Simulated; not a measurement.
# Ti: freezing in a mode

Aim: for Ti, freeze in mode 6 at growing amplitude.

Computed with an electronic-structure code (DFT r2SCAN, scalar-relativistic, plane waves, PAW, unless a step's input says otherwise).

2 further runs of the same task are left out: 2 set aside as unsound or not needed. Runs told in other sessions of the task aren't counted.

**1. The starting structure**

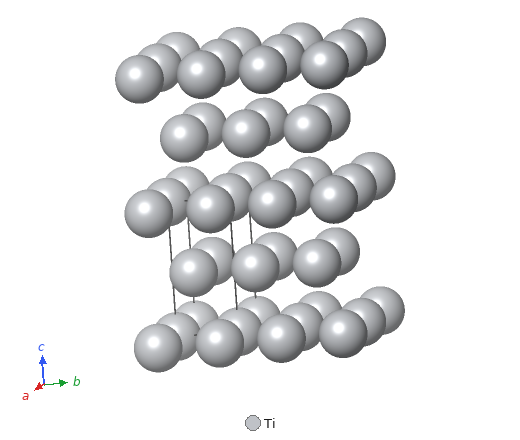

The starting structure, seen slightly off an axis (titanium light grey). 2×3×2 cells are drawn. Atoms on the faces are drawn again on the opposite ones.

Coordinates:

```xyz
2
Lattice="0.0000 -2.0552 -2.0552 -2.0552 0.0000 -2.0552 2.0552 2.0552 -4.1103" Properties=species:S:1:pos:R:3 pbc="T T T"
Ti    0.0000    0.0000   -4.1103
Ti    0.0000    0.0000    0.0000
```

It is built from the cell relaxed beforehand with the same method (17.36 Å³/atom).

**2. Zero of energy**

The cell is repeated 2 times, 2 atoms in all. The reference gives a free energy of -5008.6149 eV, pressure 0.04 GPa, largest force 0.000 eV/Å and gap on the mesh none (metal). It was computed beforehand with the settings of the runs below.

**3. The scan: freezing in a mode**

Mode 6 of the phonon run on this cell, counted from the lowest, is frozen in: each atom moves by x times its row below, so x is the largest displacement.

```
atom      ux      uy      uz
 Ti1   0.577   0.577  -0.577
 Ti2  -0.577  -0.577   0.577
```

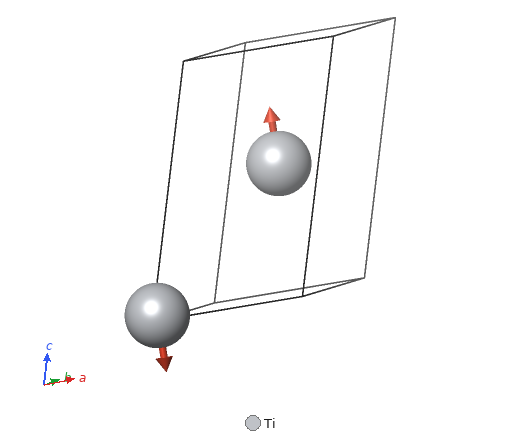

The mode's pattern as arrows, enlarged. Each atom of the cell is drawn once.

**4. x = -0.300 Å**

The input, input.yaml:

```yaml
crystal:
  lattice:
    - [0.0, -2.0551516167, -2.0551516167]
    - [-2.0551516167, 0.0, -2.0551516167]
    - [2.0551516167, 2.0551516167, -4.1103032334]
  atoms:
    - { symbol: Ti, position: [0.5210696232, 0.5210696232, 0.4367911304] }
    - { symbol: Ti, position: [-0.0210696232, -0.0210696232, 0.0632088696] }
basis:
  ecutwfc: 500
kpoints:
  mp_grid: { grid: [24, 24, 24] }
hamiltonian:
  xc: r2scan
scf:
  occupations: { method: gaussian, width: 0.15 }
output:
  forces: true
  stress: true
  eigenvalues: true
```

Command:

```
> dft run input.yaml --threads 2 --pin off --max-ram 5120MiB --backend cpu --events-out ev --progress --plain --runs-dir out
```

What it wrote (excerpt; [...] marks lines left out):

```text
Warning: RAYON_NUM_THREADS=2 ignored (pool sized by the plan → 2); use --threads N
[...]
Pseudopotentials: kind: paw
Pseudopotential: Ti, paw, valence charge 12, recommended cutoff 500 eV (meta_gga), Ti.paw
Functional definition: r2SCAN
[...]
Crystal: 2 atoms, lattice volume = 34.721 Å³
Basis set: ecut = 500 eV, 893 PW (Γ), exchange–correlation on 96×96×160 points (64 copies of the dense FFT grid, shifted against one another)
Bands: 16, of which v1, the nominal top of the filled ones, is band 12 counted from 1 (11 counted from 0)
Symmetry: 12 space group operations
Space group: R-3m (ITA 166), of the structure as read, at distance tolerance 3.3e-5 Å
k-points: 1313 of 13824
[...]
SCF iter   1: F=—  HF=-5007.469998 eV  |F-HF|=—  |Δ(HF+E_count)|=         —  Δρ=1.73e-2  dr2=9.81e-2  dr2_τ=3.21e-2  ethr=1.77e-3  ⟨swp⟩=3.6  Hψ=89573  notcnv=0
[...]
SCF iter   7: F=-5007.544015 eV  HF=-5007.544015 eV  |F-HF|=5.59e-8  |Δ(HF+E_count)|=   3.00e-7  Δρ=1.22e-5  dr2=8.65e-8  dr2_τ=1.21e-9  ethr=4.17e-10  ⟨swp⟩=3.0  Hψ=74879  notcnv=0
[...]
SCF converged after 7 iterations
Free energy (F): -5007.544015 eV
[...]
E sigma→0 (E₀):  -5007.524824 eV
Entropy (-TS):   -0.038382 eV (-19.191 meV/atom)
Fermi energy:    13.248364 eV
[...]
--- Forces (eV/Å), atoms counted from 1 ---
  atom   1  Ti     2.67171941     2.67171941    -2.67171941
  atom   2  Ti    -2.67171941    -2.67171941     2.67171941
[...]
--- Stress (GPa, compression-positive) ---
       15.175009       4.420445      -4.420445
        4.420445      15.175009      -4.420445
       -4.420445      -4.420445      15.175009
  P = ⅓ Tr σ = 15.1750 GPa (151.750 kbar)
--- Band table (eV; the first three rows and the last of 1313) ---
  k-point 0: bands = ["-45.8262", "-45.3887", "-21.5027", "-20.6962", "-20.6962", "-20.3533", "-20.3533", "-20.3246", "7.0055", "10.0517", "13.1540", "13.5973", "13.5973", "13.6091", "13.6091", "16.4745"]
[...]
```

Run time: 19 s. Hardware: 2 threads of Intel Xeon 6975P-C (Granite Rapids), shared host; peak memory 1.1 GiB.

**5. Point x = 0.225 Å**

Edit input.yaml of step 4 so:

```diff
@@ -6,4 +6,4 @@
   atoms:
-    - { symbol: Ti, position: [0.5210696232, 0.5210696232, 0.4367911304] }
-    - { symbol: Ti, position: [-0.0210696232, -0.0210696232, 0.0632088696] }
+    - { symbol: Ti, position: [0.4841977826, 0.4841977826, 0.5474066522] }
+    - { symbol: Ti, position: [0.0158022174, 0.0158022174, -0.0474066522] }
 basis:
```

Command:

```
> dft run input.yaml --threads 2 --pin off --max-ram 5120MiB --backend cpu --events-out ev --progress --plain --runs-dir out
```

What it wrote (excerpt; [...] marks lines left out):

```text
[...]
SCF converged after 7 iterations
Free energy (F): -5008.111280 eV
[...]
E sigma→0 (E₀):  -5008.093981 eV
Entropy (-TS):   -0.034598 eV (-17.299 meV/atom)
Fermi energy:    13.301238 eV
[...]
--- Forces (eV/Å), atoms counted from 1 ---
  atom   1  Ti    -1.69720939    -1.69720939     1.69720939
  atom   2  Ti     1.69720939     1.69720939    -1.69720939
[...]
--- Stress (GPa, compression-positive) ---
        8.603859       2.881882      -2.881882
        2.881882       8.603859      -2.881882
       -2.881882      -2.881882       8.603859
  P = ⅓ Tr σ = 8.6039 GPa (86.039 kbar)
--- Band table (eV; the first three rows and the last of 1313) ---
  k-point 0: bands = ["-45.8248", "-45.5394", "-21.4400", "-20.6946", "-20.6946", "-20.4799", "-20.4799", "-20.4609", "6.8986", "10.2610", "13.2213", "13.8671", "13.8671", "13.8830", "13.8830", "15.8048"]
[...]
```

Wall time 19 s (2 threads of Intel Xeon 6975P-C (Granite Rapids), shared host); peak memory 1.1 GiB.

**6. x = -0.150 Å**

Edit input.yaml of step 5 so:

```diff
@@ -6,4 +6,4 @@
   atoms:
-    - { symbol: Ti, position: [0.4841977826, 0.4841977826, 0.5474066522] }
-    - { symbol: Ti, position: [0.0158022174, 0.0158022174, -0.0474066522] }
+    - { symbol: Ti, position: [0.5105348116, 0.5105348116, 0.4683955652] }
+    - { symbol: Ti, position: [-0.0105348116, -0.0105348116, 0.0316044348] }
 basis:
@@ -20 +20,5 @@
   eigenvalues: true
+  write_density: true
+  write_potential: true
+  elf: true
+  volumetric_format: npy
```

Command:

```
> dft run input.yaml --threads 2 --pin off --max-ram 5120MiB --backend cpu --events-out ev --progress --plain --runs-dir out
```

What it wrote (excerpt; [...] marks lines left out):

```text
[...]
SCF converged after 7 iterations
Free energy (F): -5008.438173 eV
[...]
E sigma→0 (E₀):  -5008.420802 eV
Entropy (-TS):   -0.034742 eV (-17.371 meV/atom)
Fermi energy:    13.308753 eV
[...]
--- Forces (eV/Å), atoms counted from 1 ---
  atom   1  Ti     0.86097411     0.86097411    -0.86097411
  atom   2  Ti    -0.86097411    -0.86097411     0.86097411
[...]
--- Stress (GPa, compression-positive) ---
        3.814982       1.257829      -1.257829
        1.257829       3.814982      -1.257829
       -1.257829      -1.257829       3.814982
  P = ⅓ Tr σ = 3.8150 GPa (38.150 kbar)
--- Band table (eV; the first three rows and the last of 1313) ---
  k-point 0: bands = ["-45.8267", "-45.6340", "-21.3792", "-20.6993", "-20.6993", "-20.5601", "-20.5601", "-20.5550", "6.8206", "10.4173", "13.3529", "14.0424", "14.0424", "14.0872", "14.0872", "15.0682"]
[...]
```

Run time: 24 s. Hardware: 2 threads of Intel Xeon 6975P-C (Granite Rapids), shared host; peak memory 1.1 GiB.

Axes a, b and c in the maps are those of this run's conventional cell (a, b, c = 2.906, 2.906, 14.239 Å).

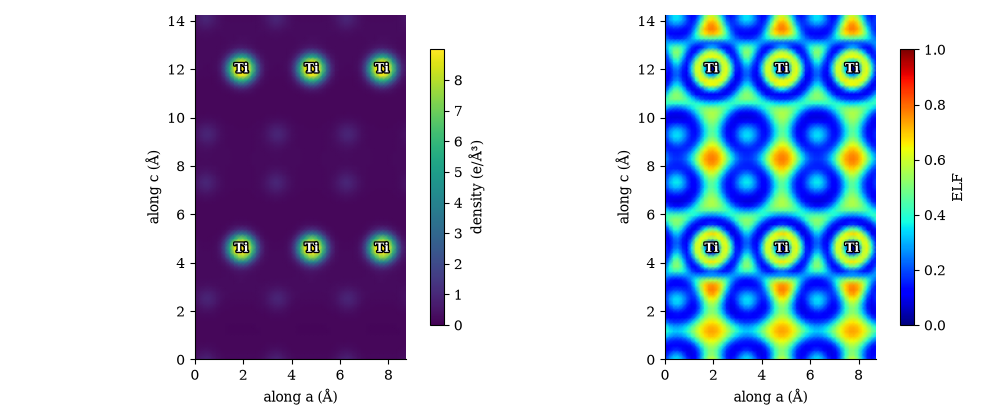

Density (left) and ELF (right) in a lattice plane of the grid's cell (edges 2.91 and 14.24 Å, at 0.333 of the third edge), which holds Ti. Only atoms in the plane are labelled; the density scale stops at 9.00 e/Å³. Both are smooth fields of the valence electrons: close to the nuclei they are not physical.

The highest ELF values outside the cores: 0.78 between the atoms, 1.6 Å from Ti.

**7. x = 0.075 Å**

The input, input.yaml:

```yaml
crystal:
  lattice:
    - [0.0, -2.0551516167, -2.0551516167]
    - [-2.0551516167, 0.0, -2.0551516167]
    - [2.0551516167, 2.0551516167, -4.1103032334]
  atoms:
    - { symbol: Ti, position: [0.4947325942, 0.4947325942, 0.5158022174] }
    - { symbol: Ti, position: [0.0052674058, 0.0052674058, -0.0158022174] }
basis:
  ecutwfc: 500
kpoints:
  mp_grid: { grid: [24, 24, 24] }
hamiltonian:
  xc: r2scan
scf:
  occupations: { method: gaussian, width: 0.15 }
output:
  forces: true
  stress: true
  eigenvalues: true
```

Command:

```
> dft run input.yaml --threads 2 --pin off --max-ram 5120MiB --backend cpu --events-out ev --progress --plain --runs-dir out
```

What it wrote (excerpt; [...] marks lines left out):

```text
[...]
SCF converged after 7 iterations
Free energy (F): -5008.582657 eV
[...]
E sigma→0 (E₀):  -5008.565362 eV
Entropy (-TS):   -0.034591 eV (-17.296 meV/atom)
Fermi energy:    13.275499 eV
[...]
--- Forces (eV/Å), atoms counted from 1 ---
  atom   1  Ti    -0.29609937    -0.29609937     0.29609937
  atom   2  Ti     0.29609937     0.29609937    -0.29609937
[...]
--- Stress (GPa, compression-positive) ---
        0.962737       0.261299      -0.261299
        0.261299       0.962737      -0.261299
       -0.261299      -0.261299       0.962737
  P = ⅓ Tr σ = 0.9627 GPa (9.627 kbar)
--- Band table (eV; the first three rows and the last of 1313) ---
  k-point 0: bands = ["-45.8213", "-45.6777", "-21.3284", "-20.6983", "-20.6983", "-20.5997", "-20.5981", "-20.5981", "6.7718", "10.5121", "13.5522", "14.1445", "14.1445", "14.2082", "14.2082", "14.5183"]
[...]
```

It took 21 s on 2 threads of Intel Xeon 6975P-C (Granite Rapids), shared host; peak memory 1.1 GiB.

**8. x = 0.263 Å**

Edit input.yaml of step 7 so:

```diff
@@ -6,4 +6,4 @@
   atoms:
-    - { symbol: Ti, position: [0.4947325942, 0.4947325942, 0.5158022174] }
-    - { symbol: Ti, position: [0.0052674058, 0.0052674058, -0.0158022174] }
+    - { symbol: Ti, position: [0.4815640797, 0.4815640797, 0.5553077609] }
+    - { symbol: Ti, position: [0.0184359203, 0.0184359203, -0.0553077609] }
 basis:
```

Command:

```
> dft run input.yaml --threads 2 --pin off --max-ram 5120MiB --backend cpu --events-out ev --progress --plain --runs-dir out
```

What it wrote (excerpt; [...] marks lines left out):

```text
[...]
SCF converged after 7 iterations
Free energy (F): -5007.859473 eV
[...]
E sigma→0 (E₀):  -5007.841346 eV
Entropy (-TS):   -0.036253 eV (-18.127 meV/atom)
Fermi energy:    13.278552 eV
[...]
--- Forces (eV/Å), atoms counted from 1 ---
  atom   1  Ti    -2.18305639    -2.18305639     2.18305639
  atom   2  Ti     2.18305639     2.18305639    -2.18305639
[...]
--- Stress (GPa, compression-positive) ---
       11.694105       3.733876      -3.733876
        3.733876      11.694105      -3.733876
       -3.733876      -3.733876      11.694105
  P = ⅓ Tr σ = 11.6941 GPa (116.941 kbar)
--- Band table (eV; the first three rows and the last of 1313) ---
  k-point 0: bands = ["-45.8239", "-45.4711", "-21.4715", "-20.6934", "-20.6934", "-20.4226", "-20.4226", "-20.3970", "6.9483", "10.1617", "13.1805", "13.7489", "13.7489", "13.7495", "13.7495", "16.2459"]
[...]
```

Run time: 19 s. Hardware: 2 threads of Intel Xeon 6975P-C (Granite Rapids), shared host; peak memory 1.1 GiB.

**9. Point x = 0.188 Å**

Edit input.yaml of step 8 so:

```diff
@@ -6,4 +6,4 @@
   atoms:
-    - { symbol: Ti, position: [0.4815640797, 0.4815640797, 0.5553077609] }
-    - { symbol: Ti, position: [0.0184359203, 0.0184359203, -0.0553077609] }
+    - { symbol: Ti, position: [0.4868314855, 0.4868314855, 0.5395055435] }
+    - { symbol: Ti, position: [0.0131685145, 0.0131685145, -0.0395055435] }
 basis:
```

Command:

```
> dft run input.yaml --threads 2 --pin off --max-ram 5120MiB --backend cpu --events-out ev --progress --plain --runs-dir out
```

What it wrote (excerpt; [...] marks lines left out):

```text
Warning: RAYON_NUM_THREADS=2 ignored (pool sized by the plan → 2); use --threads N
[...]
Pseudopotentials: kind: paw
Pseudopotential: Ti, paw, valence charge 12, recommended cutoff 500 eV (meta_gga), Ti.paw
Functional definition: r2SCAN
[...]
Crystal: 2 atoms, lattice volume = 34.721 Å³
Basis set: ecut = 500 eV, 893 PW (Γ), exchange–correlation on 96×96×160 points (64 copies of the dense FFT grid, shifted against one another)
Bands: 16, of which v1, the nominal top of the filled ones, is band 12 counted from 1 (11 counted from 0)
Symmetry: 12 space group operations
Space group: R-3m (ITA 166), of the structure as read, at distance tolerance 3.3e-5 Å
k-points: 1313 of 13824
[...]
SCF iter   1: F=—  HF=-5008.251346 eV  |F-HF|=—  |Δ(HF+E_count)|=         —  Δρ=1.68e-2  dr2=1.01e-1  dr2_τ=2.11e-2  ethr=1.77e-3  ⟨swp⟩=3.3  Hψ=87395  notcnv=0
[...]
SCF iter   7: F=-5008.301980 eV  HF=-5008.301980 eV  |F-HF|=3.36e-9  |Δ(HF+E_count)|=   8.49e-8  Δρ=6.40e-6  dr2=1.37e-8  dr2_τ=4.46e-10  ethr=4.17e-10  ⟨swp⟩=5.1  Hψ=85450  notcnv=0
[...]
SCF converged after 7 iterations
Free energy (F): -5008.301980 eV
[...]
E sigma→0 (E₀):  -5008.284890 eV
Entropy (-TS):   -0.034180 eV (-17.090 meV/atom)
Fermi energy:    13.312349 eV
[...]
--- Forces (eV/Å), atoms counted from 1 ---
  atom   1  Ti    -1.24768309    -1.24768309     1.24768309
  atom   2  Ti     1.24768309     1.24768309    -1.24768309
[...]
--- Stress (GPa, compression-positive) ---
        5.968854       2.014601      -2.014601
        2.014601       5.968854      -2.014601
       -2.014601      -2.014601       5.968854
  P = ⅓ Tr σ = 5.9689 GPa (59.689 kbar)
--- Band table (eV; the first three rows and the last of 1313) ---
  k-point 0: bands = ["-45.8262", "-45.5934", "-21.4087", "-20.6971", "-20.6971", "-20.5255", "-20.5255", "-20.5139", "6.8561", "10.3469", "13.2782", "13.9647", "13.9647", "13.9959", "13.9959", "15.4132"]
[...]
```

Wall time 19 s (2 threads of Intel Xeon 6975P-C (Granite Rapids), shared host); peak memory 1.1 GiB.

**10. x = 0.113 Å**

Edit input.yaml of step 9 so:

```diff
@@ -6,4 +6,4 @@
   atoms:
-    - { symbol: Ti, position: [0.4868314855, 0.4868314855, 0.5395055435] }
-    - { symbol: Ti, position: [0.0131685145, 0.0131685145, -0.0395055435] }
+    - { symbol: Ti, position: [0.4920988913, 0.4920988913, 0.5237033261] }
+    - { symbol: Ti, position: [0.0079011087, 0.0079011087, -0.0237033261] }
 basis:
```

Command:

```
> dft run input.yaml --threads 2 --pin off --max-ram 5120MiB --backend cpu --events-out ev --progress --plain --runs-dir out
```

What it wrote (excerpt; [...] marks lines left out):

```text
Warning: RAYON_NUM_THREADS=2 ignored (pool sized by the plan → 2); use --threads N
[...]
Pseudopotentials: kind: paw
Pseudopotential: Ti, paw, valence charge 12, recommended cutoff 500 eV (meta_gga), Ti.paw
Functional definition: r2SCAN
[...]
Crystal: 2 atoms, lattice volume = 34.721 Å³
Basis set: ecut = 500 eV, 893 PW (Γ), exchange–correlation on 96×96×160 points (64 copies of the dense FFT grid, shifted against one another)
Bands: 16, of which v1, the nominal top of the filled ones, is band 12 counted from 1 (11 counted from 0)
Symmetry: 12 space group operations
Space group: R-3m (ITA 166), of the structure as read, at distance tolerance 3.3e-5 Å
k-points: 1313 of 13824
[...]
SCF iter   1: F=—  HF=-5008.487411 eV  |F-HF|=—  |Δ(HF+E_count)|=         —  Δρ=1.64e-2  dr2=9.12e-2  dr2_τ=1.77e-2  ethr=1.77e-3  ⟨swp⟩=3.3  Hψ=87790  notcnv=0
[...]
SCF iter   7: F=-5008.528731 eV  HF=-5008.528731 eV  |F-HF|=5.40e-9  |Δ(HF+E_count)|=   4.09e-8  Δρ=8.33e-6  dr2=1.64e-8  dr2_τ=7.19e-10  ethr=4.17e-10  ⟨swp⟩=5.1  Hψ=85097  notcnv=0
[...]
SCF converged after 7 iterations
Free energy (F): -5008.528731 eV
[...]
E sigma→0 (E₀):  -5008.511234 eV
Entropy (-TS):   -0.034992 eV (-17.496 meV/atom)
Fermi energy:    13.293993 eV
[...]
--- Forces (eV/Å), atoms counted from 1 ---
  atom   1  Ti    -0.54497774    -0.54497774     0.54497774
  atom   2  Ti     0.54497774     0.54497774    -0.54497774
[...]
--- Stress (GPa, compression-positive) ---
        2.146488       0.666340      -0.666340
        0.666340       2.146488      -0.666340
       -0.666340      -0.666340       2.146488
  P = ⅓ Tr σ = 2.1465 GPa (21.465 kbar)
--- Band table (eV; the first three rows and the last of 1313) ---
  k-point 0: bands = ["-45.8251", "-45.6616", "-21.3521", "-20.6998", "-20.6998", "-20.5839", "-20.5839", "-20.5835", "6.7924", "10.4723", "13.4455", "14.1019", "14.1019", "14.1577", "14.1577", "14.7691"]
[...]
```

Run time: 19 s. Hardware: 2 threads of Intel Xeon 6975P-C (Granite Rapids), shared host; peak memory 1.1 GiB.

**11. At x = 0.037 Å**

Edit input.yaml of step 10 so:

```diff
@@ -6,4 +6,4 @@
   atoms:
-    - { symbol: Ti, position: [0.4920988913, 0.4920988913, 0.5237033261] }
-    - { symbol: Ti, position: [0.0079011087, 0.0079011087, -0.0237033261] }
+    - { symbol: Ti, position: [0.4973662971, 0.4973662971, 0.5079011087] }
+    - { symbol: Ti, position: [0.0026337029, 0.0026337029, -0.0079011087] }
 basis:
```

Command:

```
> dft run input.yaml --threads 2 --pin off --max-ram 5120MiB --backend cpu --events-out ev --progress --plain --runs-dir out
```

What it wrote (excerpt; [...] marks lines left out):

```text
Warning: RAYON_NUM_THREADS=2 ignored (pool sized by the plan → 2); use --threads N
[...]
Pseudopotentials: kind: paw
Pseudopotential: Ti, paw, valence charge 12, recommended cutoff 500 eV (meta_gga), Ti.paw
Functional definition: r2SCAN
[...]
Crystal: 2 atoms, lattice volume = 34.721 Å³
Basis set: ecut = 500 eV, 893 PW (Γ), exchange–correlation on 96×96×160 points (64 copies of the dense FFT grid, shifted against one another)
Bands: 16, of which v1, the nominal top of the filled ones, is band 12 counted from 1 (11 counted from 0)
Symmetry: 12 space group operations
Space group: R-3m (ITA 166), of the structure as read, at distance tolerance 3.3e-5 Å
k-points: 1313 of 13824
[...]
SCF iter   1: F=—  HF=-5008.572181 eV  |F-HF|=—  |Δ(HF+E_count)|=         —  Δρ=1.58e-2  dr2=8.16e-2  dr2_τ=1.62e-2  ethr=1.77e-3  ⟨swp⟩=3.3  Hψ=87929  notcnv=0
[...]
SCF iter   7: F=-5008.608416 eV  HF=-5008.608416 eV  |F-HF|=5.32e-9  |Δ(HF+E_count)|=   7.36e-8  Δρ=6.61e-6  dr2=8.44e-9  dr2_τ=4.44e-10  ethr=4.17e-10  ⟨swp⟩=5.0  Hψ=84171  notcnv=0
[...]
SCF converged after 7 iterations
Free energy (F): -5008.608416 eV
[...]
E sigma→0 (E₀):  -5008.591197 eV
Entropy (-TS):   -0.034438 eV (-17.219 meV/atom)
Fermi energy:    13.259602 eV
[...]
--- Forces (eV/Å), atoms counted from 1 ---
  atom   1  Ti    -0.11164226    -0.11164226     0.11164226
  atom   2  Ti     0.11164226     0.11164226    -0.11164226
[...]
--- Stress (GPa, compression-positive) ---
        0.261449       0.059277      -0.059277
        0.059277       0.261449      -0.059277
       -0.059277      -0.059277       0.261449
  P = ⅓ Tr σ = 0.2614 GPa (2.614 kbar)
--- Band table (eV; the first three rows and the last of 1313) ---
  k-point 0: bands = ["-45.8166", "-45.6845", "-21.3103", "-20.6959", "-20.6959", "-20.6056", "-20.6047", "-20.6047", "6.7593", "10.5365", "13.6572", "14.1704", "14.1704", "14.2391", "14.2391", "14.3294"]
[...]
```

Run time: 19 s. Hardware: 2 threads of Intel Xeon 6975P-C (Granite Rapids), shared host; peak memory 1.1 GiB.

**12. The scan collected**

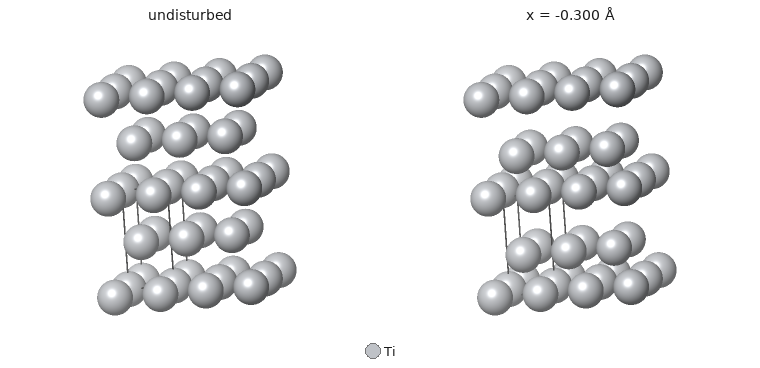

The undisturbed cell and the costliest point of the scan, at one scale, with neighbouring cells.

Collected from the runs (energy zero: the undisturbed cell):

| x (Å) | ΔE (meV/cell) | force along the mode (eV/Å) | pressure (GPa) |
| --- | --- | --- | --- |
| -0.300 | 1070.9 | 9.255 | 15.2 |
| -0.150 | 176.8 | 2.983 | 3.8 |
| 0.000 | 0.0 | 0.000 | 0.0 |
| 0.037 | 6.5 | -0.387 | 0.3 |
| 0.075 | 32.3 | -1.026 | 1.0 |
| 0.113 | 86.2 | -1.888 | 2.1 |
| 0.188 | 312.9 | -4.322 | 6.0 |
| 0.225 | 503.6 | -5.879 | 8.6 |
| 0.263 | 755.5 | -7.562 | 11.7 |

Not run, since symmetry makes them alike: 0.300 repeats -0.300, -0.225 repeats 0.225, 0.150 repeats -0.150, -0.075 repeats 0.075. Energy, pressure and gap are the same there.

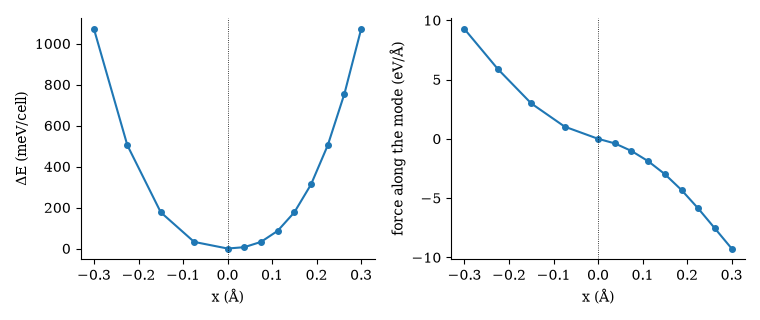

ΔE and force along the mode along the scan; points alike by symmetry are filled in.

**13. Results**

| quantity | value |
| --- | --- |
| harmonic wavenumber of the mode | 151 cm⁻¹ |
| the same from the force at an amplitude of 0.037 Å | 171 cm⁻¹ |

What this shows: The force at the smallest amplitude gives 171 cm⁻¹ against 151 cm⁻¹ from the phonon run; the difference shows that the curve is already anharmonic at that amplitude. No sampled point lies below the undisturbed cell.
